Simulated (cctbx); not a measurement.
# Si: X-ray structure factors against experiment

Si (space group Fd3̄m, No. 227), with a = 5.431 Å. The computed values come from a PBE density from GPAW (a 900 eV cutoff and 11 × 11 × 11 k-points); “free atoms” stands for superposed spherical atoms, computed with PBE as well. The measured values come from room-temperature X-ray structure factors of silicon single crystals, accurate to a few thousandths of an electron; calculated values are damped with B = 0.4668 Å², as in that paper (as tabulated by J. R. Trail and D. M. Bird, arXiv:0909.5488 (1999), from Zuo and co-workers' compilation). Values are per atom (the cell's value over the absolute value of its phase sum, or over the number of atoms where that sum is zero).

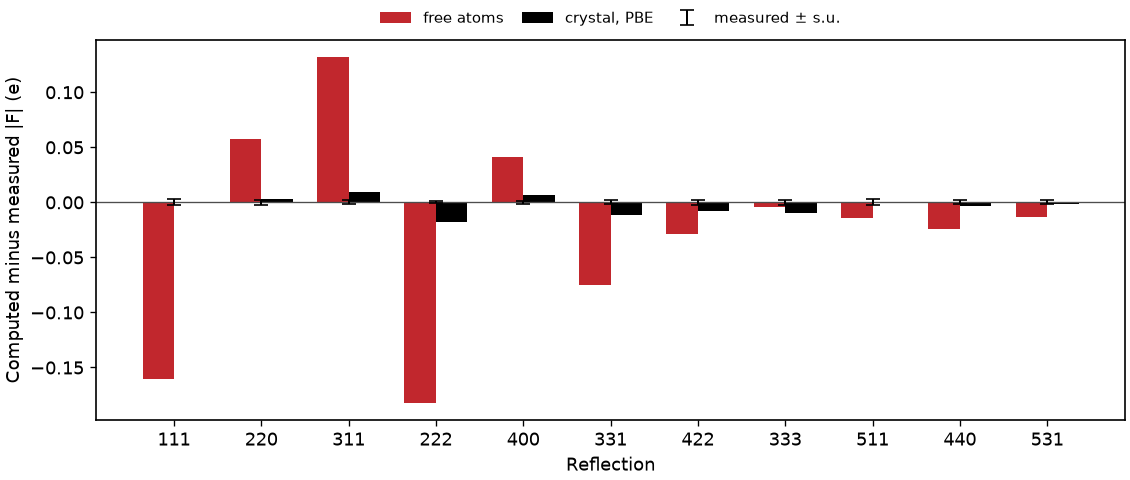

| reflection | measured (e) | free atoms (e) | crystal (e) |
| --- | --- | --- | --- |
| 111 | 10.6025 ± 0.0029 | 10.442 | 10.602 |
| 220 | 8.3881 ± 0.0022 | 8.445 | 8.391 |
| 311 | 7.6814 ± 0.0019 | 7.813 | 7.690 |
| 222 | 0.182 ± 0.001 | 0.000 | 0.164 |
| 400 | 6.9958 ± 0.0012 | 7.037 | 7.002 |
| 331 | 6.7264 ± 0.002 | 6.651 | 6.715 |
| 422 | 6.1123 ± 0.0022 | 6.083 | 6.104 |
| 333 | 5.7806 ± 0.0021 | 5.776 | 5.771 |
| 511 | 5.7906 ± 0.0027 | 5.776 | 5.791 |
| 440 | 5.3324 ± 0.002 | 5.309 | 5.329 |
| 531 | 5.0655 ± 0.0017 | 5.052 | 5.064 |

Summed over the reflections shown, the free atoms miss the measurement by 1.1 % and the crystal's density by 0.10 %. Bonding explains most of this misfit. The largest miss of the computed density is on 222: 0.164 e against 0.182 ± 0.001 e measured.

Measured cost of this study's runs, whether or not they are used above (Si), on shared hosts:

| program | run | level | atoms | k-mesh | cutoff | hardware | wall time |
| --- | --- | --- | --- | --- | --- | --- | --- |
| GPAW | SCF and density | PBE | 2 | 11×11×11 | 900 eV | 4 MPI ranks of Arm Neoverse V1 | 8.1 s |
| cctbx | structure factors | – | – | – | – | 1 thread of Arm Neoverse V1 | 0.3 s |

Each time is that of one step. Some steps read the files of earlier runs, which need not all be listed here.
